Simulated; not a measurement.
**Geometry relaxation of CaAgSeF (part 1 of 2)**

CaAgSeF (P4/nmm, 8 atoms in the cell), computed with DFT PBEsol, scalar-relativistic, plane waves, PAW, no spin polarisation.

The structure derives from an entry of the Crystallography Open Database. It belongs to a series of runs on one base structure; here: Eu -> Ca on all its sites, cell and atoms relaxed. Figures and captions count atoms from 1; the log counts them from 0 in places.

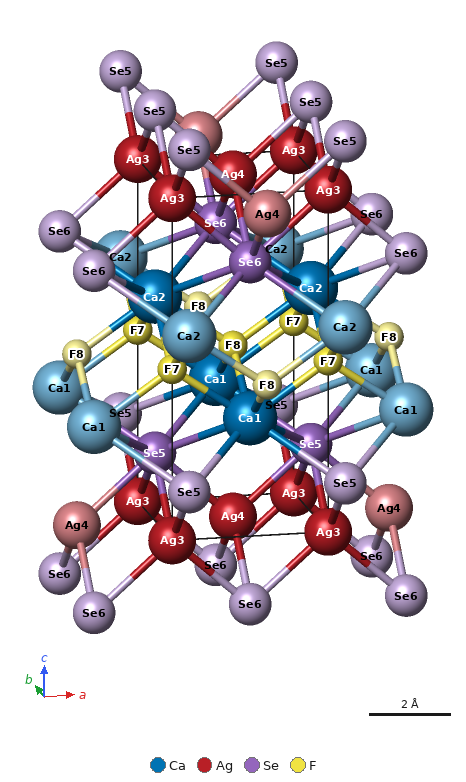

Figure 1. The structure as given in the input (ball-and-stick view of the cell of the calculation, seen slightly off an axis; neighbours outside the cell are drawn fainter; atoms are numbered from 1 in the order of the input). An atom can appear more than once, as a periodic image.

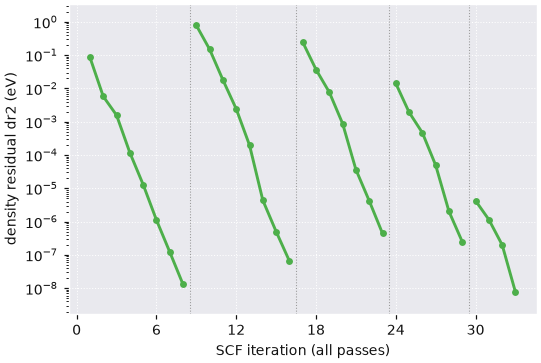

Figure 2. Convergence of the self-consistent field: density residual dr2 against the SCF iteration. The dotted lines part the SCF passes of the relaxation: geometry steps, rejected trials and re-solves on a re-selected basis. The 5 passes take 4 to 8 iterations each, 33 in all.

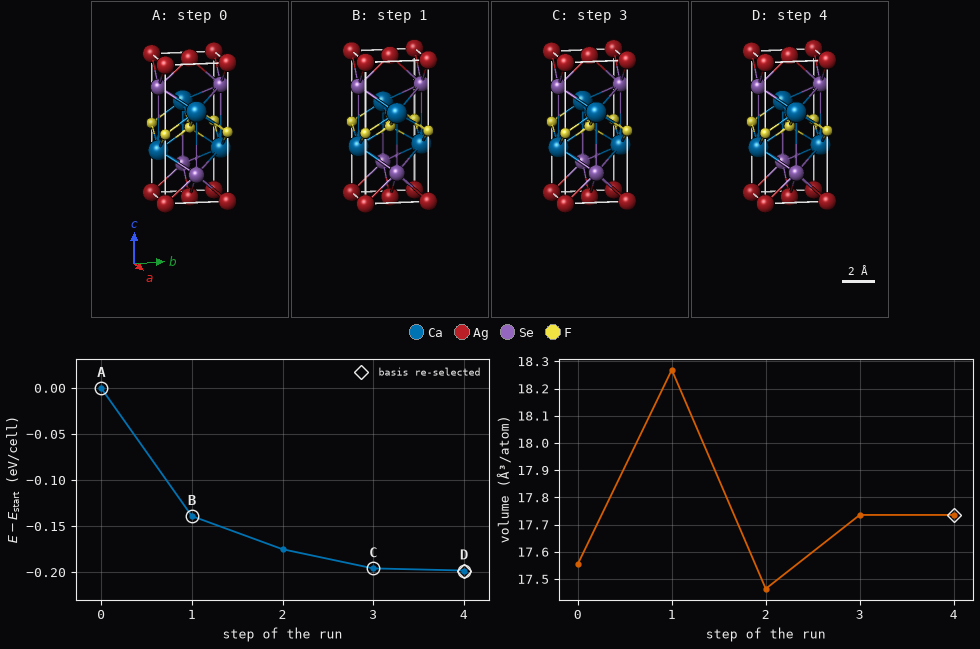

Figure 3. Frames of the relaxation (ball-and-stick view of the cell of the calculation, seen slightly off an axis) above the curves, on which the letters mark them (the first geometry is step 0 here and step 1 in the log).

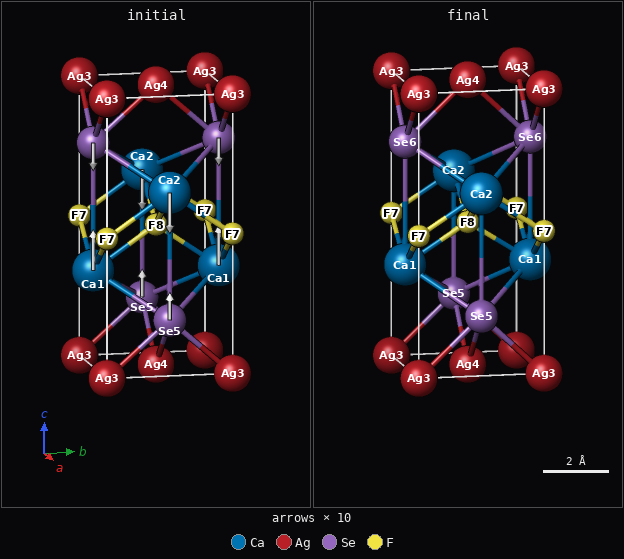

Figure 4. Before (left) and after (right) the relaxation, at one scale (ball-and-stick view of the cell of the calculation, seen slightly off an axis). The white arrows give the displacements (without the part carried along by the change of the cell), magnified 10 times. After 3 geometry steps the energy has fallen by 0.196 eV per cell of the calculation. Largest force component: 0.83 eV/Å at the start, 0.043 eV/Å at the end. The pressure goes from 1.25 to 0.10 GPa. The largest moves relative to the cell, 0.13 Å, are those of Ca1 and Ca2. Largest moves by element: Ca 0.13 Å, Se 0.09 Å. F and Ag stay in place. Cell: a = b 3.989 → 3.974 Å (−0.4 %), c 8.825 → 8.983 Å (+1.8 %). Volume +1.0 %. Among the contacts that change: Ca1–Se6 4.027 → 3.876 Å, Ag3–Se5 2.657 → 2.734 Å, Ca1–F7 2.420 → 2.354 Å, Ca1–Se5 3.101 → 3.118 Å. Among the angles that change: Ca1–F8–Ca1 111.0° → 115.1°, Se5–Ag4–Se5 97.3° → 93.3°, Se5–Ag4–Se6 115.9° → 118.1°. The space group stays P4/nmm (No. 129). A last SCF at the same geometry on a re-selected plane-wave basis shifts the energy by −2.3 meV per cell of the calculation. (Atoms are counted from 1 in the order of the input.)

The input and output of the run follow.

### Input file
```yaml
crystal:
  lattice:
    - [3.9891978877, 0.0, 0.0]
    - [0.0, 3.9891978877, 0.0]
    - [0.0, 0.0, 8.8252498304]
  atoms:
    - { symbol: Ca, position: [0.5, 0.0, 0.3447412134] }
    - { symbol: Ca, position: [0.0, 0.5, 0.6552587866] }
    - { symbol: Ag, position: [0.0, 0.0, 0.0] }
    - { symbol: Ag, position: [0.5, 0.5, 0.0] }
    - { symbol: Se, position: [0.0, 0.5, 0.1989042363] }
    - { symbol: Se, position: [0.5, 0.0, 0.8010957637] }
    - { symbol: F, position: [0.0, 0.0, 0.5] }
    - { symbol: F, position: [0.5, 0.5, 0.5] }
basis:
  ecutwfc: 420
kpoints:
  mp_grid: { grid: [6, 6, 2] }
hamiltonian:
  xc: pbesol
scf:
  occupations: { method: gaussian, width: 0.1 }
output:
  forces: true
  stress: true
  eigenvalues: true
relax:
  adjacent_minimum: "off"
  f_tol: 0.05
  max_steps: 50
  cell: { stress_tol: 0.5 }
```

Launch command:
```bash
dft run input.yaml --threads 8 --pin off --max-ram 14336MiB --backend cpu --events-out ev --progress --plain --runs-dir out
```

### Log
```
Engine: dft, x86_64-unknown-linux-gnu
Pseudopotentials: kind: paw
Pseudopotential: Ca, paw, valence charge 10, recommended cutoff 420 eV (normal), Ca.paw
Pseudopotential: Ag, paw, valence charge 19, recommended cutoff 420 eV (normal), Ag.paw
Pseudopotential: Se, paw, valence charge 16, recommended cutoff 420 eV (normal), Se.paw
Pseudopotential: F, paw, valence charge 7, recommended cutoff 420 eV (normal), F.paw
Functional definition: PBEsol
  exchange = pbesol_x
  correlation = pbesol_c
Crystal: 8 atoms, lattice volume = 140.442 Å³
Basis set: ecut = 420 eV, 2741 PW (Γ), exchange–correlation on 54×54×120 points (8 copies of the dense FFT grid, shifted against one another)
Bands: 63, of which v1, the nominal top of the filled ones, is band 52 counted from 1 (51 counted from 0)
Symmetry: 16 space group operations
Space group: P4/nmm (ITA 129), of the structure as read, at distance tolerance 5.2e-5 Å
k-points: 20 of 72
Non-local potential: Ca, projectors of the file, l = 0: 3, l = 1: 2, l = 2: 2
Non-local potential: Ag, projectors of the file, l = 0: 3, l = 1: 2, l = 2: 2, l = 3: 1
Non-local potential: Se, projectors of the file, l = 0: 2, l = 1: 2, l = 2: 3, l = 3: 1
Non-local potential: F, projectors of the file, l = 0: 2, l = 1: 2, l = 2: 1
PAW form: soft (Blöchl's): semilocal exchange-correlation on the pseudo side does not see the compensation charge
PAW frozen core: Ca, regenerated for the run's functional, and the local potential with it (the file was generated under x = pbe(κ = 0.804, μ = 0.2195149727645171), c = pbe(β = 0.06672455060314922))
PAW frozen core: Ag, regenerated for the run's functional, and the local potential with it (the file was generated under x = pbe(κ = 0.804, μ = 0.2195149727645171), c = pbe(β = 0.06672455060314922))
PAW frozen core: Se, regenerated for the run's functional, and the local potential with it (the file was generated under x = pbe(κ = 0.804, μ = 0.2195149727645171), c = pbe(β = 0.06672455060314922))
PAW frozen core: F, regenerated for the run's functional, and the local potential with it (the file was generated under x = pbe(κ = 0.804, μ = 0.2195149727645171), c = pbe(β = 0.06672455060314922))
PAW one-centre angular grid: Ca, 110 points (default); XC on 64 Gauss nodes
PAW one-centre angular grid: Ag, 590 points (default); XC on 64 Gauss nodes
PAW one-centre angular grid: Se, 590 points (default); XC on 64 Gauss nodes
PAW one-centre angular grid: F, 110 points (default); XC on 64 Gauss nodes
Initial density: superposition of atomic densities (neutral atoms: chi_scale 0, normalization atom), corrected by the library's trained network
Initial wavefunctions: pseudopotential atomic-orbital guess
Functional: x = pbesol(κ = 0.804, μ = 0.12345679012345678), c = pbesol(β = 0.046)
SCF iter   1: F=—  HF=-31091.473946 eV  |F-HF|=—  |Δ(HF+E_count)|=         —  Δρ=9.04e-3  dr2=8.57e-2  ethr=1.77e-3  ⟨swp⟩=8.8  Hψ=5505  notcnv=0
preconditioner: auto → Resta (q_TF=auto, 2.595 Å⁻¹)  ε∞=4.5  [insulator: Δε(μ)=0.998 eV  Ē_g=13.390 eV  σ=0.100 eV  W_gap=1.00  n_scr=38 (ndim 8)  ℏωp=25.1 eV  f_vac=0.012  D(μ)=0.00/eV (n_scr^D=0)  ε∞_Penn≈4.5]
SCF iter   2: F=—  HF=-31091.449913 eV  |F-HF|=—  |Δ(HF+E_count)|=   2.40e-2  Δρ=2.15e-3  dr2=5.77e-3  ethr=8.24e-5  ⟨swp⟩=2.0  Hψ=2114  notcnv=0  defer=24
SCF iter   3: F=—  HF=-31091.449041 eV  |F-HF|=—  |Δ(HF+E_count)|=   8.72e-4  Δρ=1.05e-3  dr2=1.58e-3  ethr=5.55e-6  ⟨swp⟩=2.0  Hψ=1546  notcnv=0  defer=24
SCF iter   4: F=—  HF=-31091.448927 eV  |F-HF|=—  |Δ(HF+E_count)|=   1.14e-4  Δρ=3.02e-4  dr2=1.18e-4  ethr=1.52e-6  ⟨swp⟩=2.0  Hψ=1625  notcnv=0  defer=24
SCF iter   5: F=—  HF=-31091.448937 eV  |F-HF|=—  |Δ(HF+E_count)|=   1.04e-5  Δρ=1.12e-4  dr2=1.30e-5  ethr=1.14e-7  ⟨swp⟩=2.0  Hψ=1635  notcnv=0  defer=24
SCF iter   6: F=—  HF=-31091.448965 eV  |F-HF|=—  |Δ(HF+E_count)|=   2.77e-5  Δρ=2.66e-5  dr2=1.12e-6  ethr=1.25e-8  ⟨swp⟩=2.0  Hψ=1629  notcnv=0  defer=24
SCF iter   7: F=—  HF=-31091.448965 eV  |F-HF|=—  |Δ(HF+E_count)|=   5.23e-7  Δρ=8.65e-6  dr2=1.23e-7  ethr=1.07e-9  ⟨swp⟩=2.0  Hψ=2029  notcnv=0  defer=24
SCF iter   8: F=-31091.448966 eV  HF=-31091.448966 eV  |F-HF|=1.57e-9  |Δ(HF+E_count)|=   1.03e-8  Δρ=2.86e-6  dr2=1.30e-8  ethr=9.62e-11  ⟨swp⟩=8.8  Hψ=5441  notcnv=0
SCF 1 converged in 8 iterations: F = -31091.448966 eV  dr2 = 1.30e-8
  greatest PAW one-centre occupation: 1.001 electrons in one spin orbital (limit 2), on the Ag atom at site 3 (counted from 0), in its partial waves of l = 0
relax step   1: F+E_penalty+E_count = -31091.44896550 eV  Δ(F+E_penalty+E_count) = +0.000e0 eV  max|allowed force component| = 8.282e-1 eV/Å  Δτ_max = 0.0000 Å  P = +1.254 GPa  Ω = 140.442 Å³  (8 SCF iters, dr2 threshold 1.00e-7 eV, accepted)
Crystal: 8 atoms, lattice volume = 146.151 Å³
Basis set: ecut = 420 eV, 2887 PW (Γ), exchange–correlation on 54×54×120 points (8 copies of the dense FFT grid, shifted against one another)
Initial density: handed on by an earlier stage of this run
Initial wavefunctions: those handed on with the density
iter 1 solved again at ethr=7.47e-4 eV; its pass at ethr=3.10e-3 eV (dr2=7.77e-1 eV) is discarded
SCF iter   1: F=—  HF=-31091.804806 eV  |F-HF|=—  |Δ(HF+E_count)|=         —  Δρ=1.67e-2  dr2=7.86e-1  ethr=7.47e-4  ⟨swp⟩=1.1  Hψ=5981  notcnv=0
preconditioner: auto → Resta (q_TF=auto, 2.578 Å⁻¹)  ε∞=4.7  [insulator: Δε(μ)=0.925 eV  Ē_g=12.299 eV  σ=0.100 eV  W_gap=1.00  n_scr=38 (ndim 8)  ℏωp=23.8 eV  f_vac=0.010  D(μ)=0.00/eV (n_scr^D=0)  ε∞_Penn≈4.7]
SCF iter   2: F=—  HF=-31091.630692 eV  |F-HF|=—  |Δ(HF+E_count)|=   1.74e-1  Δρ=7.33e-3  dr2=1.50e-1  ethr=7.47e-4  ⟨swp⟩=2.1  Hψ=2020  notcnv=0
SCF iter   3: F=—  HF=-31091.592929 eV  |F-HF|=—  |Δ(HF+E_count)|=   3.78e-2  Δρ=2.89e-3  dr2=1.80e-2  ethr=1.44e-4  ⟨swp⟩=2.0  Hψ=1903  notcnv=0  defer=106
SCF iter   4: F=—  HF=-31091.588417 eV  |F-HF|=—  |Δ(HF+E_count)|=   4.51e-3  Δρ=1.25e-3  dr2=2.43e-3  ethr=1.73e-5  ⟨swp⟩=2.0  Hψ=1786  notcnv=0  defer=106
SCF iter   5: F=—  HF=-31091.587815 eV  |F-HF|=—  |Δ(HF+E_count)|=   6.02e-4  Δρ=3.69e-4  dr2=1.98e-4  ethr=2.34e-6  ⟨swp⟩=2.0  Hψ=1851  notcnv=0  defer=106
SCF iter   6: F=—  HF=-31091.587924 eV  |F-HF|=—  |Δ(HF+E_count)|=   1.09e-4  Δρ=6.13e-5  dr2=4.38e-6  ethr=1.90e-7  ⟨swp⟩=2.0  Hψ=1760  notcnv=0  defer=107
SCF iter   7: F=—  HF=-31091.587929 eV  |F-HF|=—  |Δ(HF+E_count)|=   4.21e-6  Δρ=1.99e-5  dr2=5.05e-7  ethr=7.69e-10  ⟨swp⟩=10.1  Hψ=5852  notcnv=0
SCF iter   8: F=-31091.587928 eV  HF=-31091.587928 eV  |F-HF|=1.78e-8  |Δ(HF+E_count)|=   3.42e-7  Δρ=6.54e-6  dr2=6.56e-8  ethr=4.85e-10  ⟨swp⟩=5.0  Hψ=4839  notcnv=0
SCF 2 converged in 8 iterations: F = -31091.587928 eV  dr2 = 6.56e-8
relax step   2: F+E_penalty+E_count = -31091.58792821 eV  Δ(F+E_penalty+E_count) = -1.390e-1 eV  max|allowed force component| = 3.625e-1 eV/Å  Δτ_max = 0.1945 Å  P = -1.732 GPa  Ω = 146.151 Å³  energy of the carried Pulay correction = -7.128e-3 eV  (8 SCF iters, dr2 threshold 8.00e-7 eV, accepted)
Crystal: 8 atoms, lattice volume = 139.715 Å³
Basis set: ecut = 420 eV, 2709 PW (Γ), exchange–correlation on 54×54×120 points (8 copies of the dense FFT grid, shifted against one another)
iter 1 solved again at ethr=2.35e-4 eV; its pass at ethr=3.10e-3 eV (dr2=2.45e-1 eV) is discarded
SCF iter   1: F=—  HF=-31091.695322 eV  |F-HF|=—  |Δ(HF+E_count)|=         —  Δρ=9.00e-3  dr2=2.47e-1  ethr=2.35e-4  ⟨swp⟩=1.2  Hψ=5602  notcnv=0
preconditioner: auto → Resta (q_TF=auto, 2.597 Å⁻¹)  ε∞=4.5  [insulator: Δε(μ)=1.122 eV  Ē_g=13.431 eV  σ=0.100 eV  W_gap=1.00  n_scr=38 (ndim 8)  ℏωp=25.1 eV  f_vac=0.004  D(μ)=0.00/eV (n_scr^D=0)  ε∞_Penn≈4.5]
SCF iter   2: F=—  HF=-31091.637848 eV  |F-HF|=—  |Δ(HF+E_count)|=   5.75e-2  Δρ=3.84e-3  dr2=3.71e-2  ethr=2.35e-4  ⟨swp⟩=2.0  Hψ=2030  notcnv=0
SCF iter   3: F=—  HF=-31091.626749 eV  |F-HF|=—  |Δ(HF+E_count)|=   1.11e-2  Δρ=1.48e-3  dr2=7.71e-3  ethr=3.57e-5  ⟨swp⟩=2.0  Hψ=1668  notcnv=0
SCF iter   4: F=—  HF=-31091.624156 eV  |F-HF|=—  |Δ(HF+E_count)|=   2.59e-3  Δρ=6.62e-4  dr2=8.82e-4  ethr=7.41e-6  ⟨swp⟩=2.0  Hψ=1740  notcnv=0
SCF iter   5: F=—  HF=-31091.623868 eV  |F-HF|=—  |Δ(HF+E_count)|=   2.88e-4  Δρ=1.88e-4  dr2=3.66e-5  ethr=8.48e-7  ⟨swp⟩=2.0  Hψ=1785  notcnv=0
SCF iter   6: F=—  HF=-31091.623914 eV  |F-HF|=—  |Δ(HF+E_count)|=   4.60e-5  Δρ=5.50e-5  dr2=4.23e-6  ethr=3.52e-8  ⟨swp⟩=2.0  Hψ=2029  notcnv=0
SCF iter   7: F=-31091.623912 eV  HF=-31091.623912 eV  |F-HF|=6.63e-8  |Δ(HF+E_count)|=   1.20e-6  Δρ=1.85e-5  dr2=4.43e-7  ethr=7.69e-10  ⟨swp⟩=9.1  Hψ=5596  notcnv=0
SCF 3 converged in 7 iterations: F = -31091.623912 eV  dr2 = 4.43e-7
relax step   3: F+E_penalty+E_count = -31091.62391240 eV  Δ(F+E_penalty+E_count) = -3.598e-2 eV  max|allowed force component| = 2.971e-1 eV/Å  Δτ_max = 0.0711 Å  P = +0.631 GPa  Ω = 139.715 Å³  energy of the carried Pulay correction = +9.293e-4 eV  (7 SCF iters, dr2 threshold 8.00e-7 eV, accepted)
Crystal: 8 atoms, lattice volume = 141.885 Å³
Basis set: ecut = 420 eV, 2775 PW (Γ), exchange–correlation on 54×54×120 points (8 copies of the dense FFT grid, shifted against one another)
iter 1 solved again at ethr=1.36e-5 eV; its pass at ethr=3.10e-3 eV (dr2=1.41e-2 eV) is discarded
```

Timing: the PBEsol cell relaxation behind this (8 atoms in its input) took 24 s of wall time on 8 threads of AMD EPYC 7571, with a peak memory of 0.85 GiB. The host was shared, so the time is rough. The program was a development build.
